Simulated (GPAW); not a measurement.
GaP

Input

```
from ase import Atoms
from ase.dft.bandgap import bandgap
from ase.io import write
from ase.units import Bohr, GPa
from gpaw import GPAW, PW, setup_paths
from gpaw.elf import elf_from_dft_calculation

setup_paths.insert(0, '.')

atoms = Atoms(['Ga', 'P'],
              cell=[[0.0, 2.72525, 2.72525],
                    [2.72525, 0.0, 2.72525],
                    [2.72525, 2.72525, 0.0]],
              scaled_positions=[[0.0, 0.0, 0.0],
                                [0.75, 0.75, 0.75]],
              pbc=True)

calc = GPAW(mode=PW(510),
            xc='PBEsol',
            kpts={'size': (4, 4, 4), 'gamma': True},
            occupations={'name': 'fermi-dirac', 'width': 0.01},
            nbands=11,
            convergence={'density': 1e-05, 'energy': 1e-05},
            maxiter=150,
            txt='gpaw.txt')
atoms.calc = calc
energy = atoms.get_potential_energy()
forces = atoms.get_forces()
stress = atoms.get_stress()
calc.write('gs.gpw')
write('result.traj', atoms)
print(f'Energy: {energy:.6f} eV')
print('Forces (eV/A):')
print(forces.round(4))
print('Stress (GPa):', (stress / GPa).round(3))
print('Fermi level:', round(calc.get_fermi_level(), 4), 'eV')
print(f'Gap: {bandgap(calc)[0]:.4f} eV, direct: {bandgap(calc, direct=True)[0]:.4f} eV')

# fields on the real-space grid
write('density.cube', atoms, data=calc.get_pseudo_density() * Bohr**3)
write('potential.cube', atoms, data=calc.get_electrostatic_potential())
write('elf.cube', atoms, data=elf_from_dft_calculation(calc).data)
```

Run with:

```sh
gpaw-setup -f PBEsol Ga P
OMP_NUM_THREADS=1 python run.py
```

Below, planes, directions and counts refer to the conventional cell (a = 5.45 Å, b = 5.45 Å, c = 5.45 Å, α = 90.00°, β = 90.00°, γ = 90.00°).

Space group F-43m.

Computed with GPAW 26.7.0, Kohn-Sham DFT of a periodic cell, PBEsol, PAW data sets made by gpaw-setup for the functional.

In a PAW calculation such maps are meaningful between the atoms, not at the nuclei.

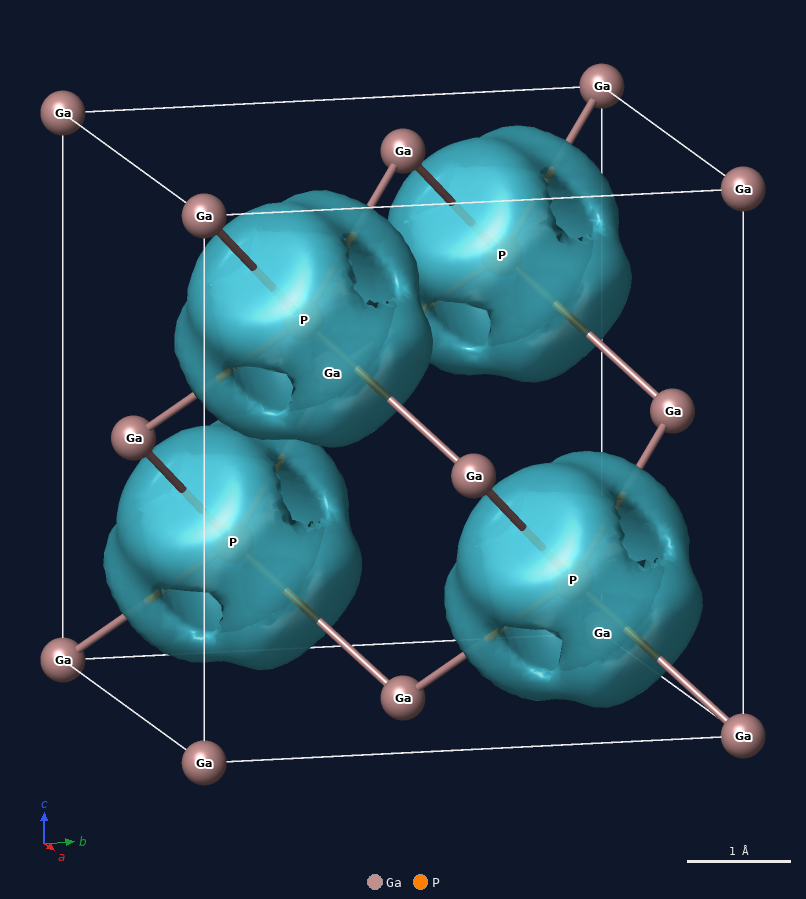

Figure 1. Isosurface of the electron localisation function at 0.7 (cyan), seen slightly off an axis. Only the valence region is drawn (cores and ρ < 0.01 e/Å³ removed). Sticks mark near contacts.

> Where are the electrons localised?

The ELF exceeds this value in four regions on P in which the atom's valence shell and bonds are merged, counted in one cell of 8 atoms. Regions shared between cells count once. Profiles from the grid: Ga–P (2.36 Å): the ELF peaks at about 0.90 between the atoms (a covalent bond).

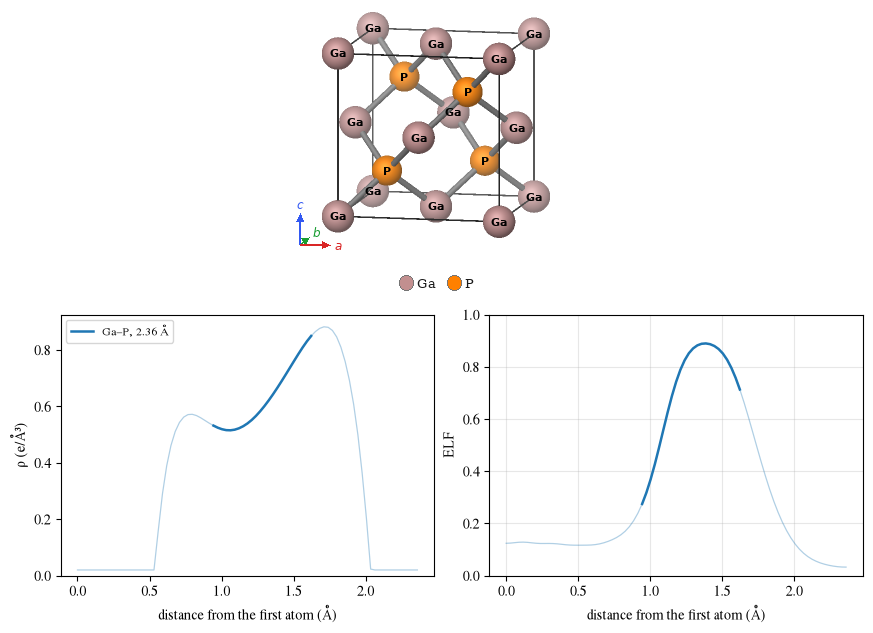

Figure 2. Valence electron density and ELF along straight lines between neighbouring atoms. Thin, pale parts lie inside the atomic spheres. The structure is drawn too.

> What can be read from the curves?

Ga–P (2.36 Å): ρ is about 0.54 e/Å³ halfway; the ELF peaks at about 0.90 between the atoms (a shared electron pair).

> Does the calculation make it a metal, or give it a gap?

It is gapped, with a Kohn–Sham gap of 1.5 eV on the k-point mesh (the band edges may lie off the mesh, which would make the gap smaller).

Timing: the GPAW run behind this (2 atoms in its input) took 4.8 s of wall time on one thread of Arm Neoverse V2. The host was shared, so the time is rough.
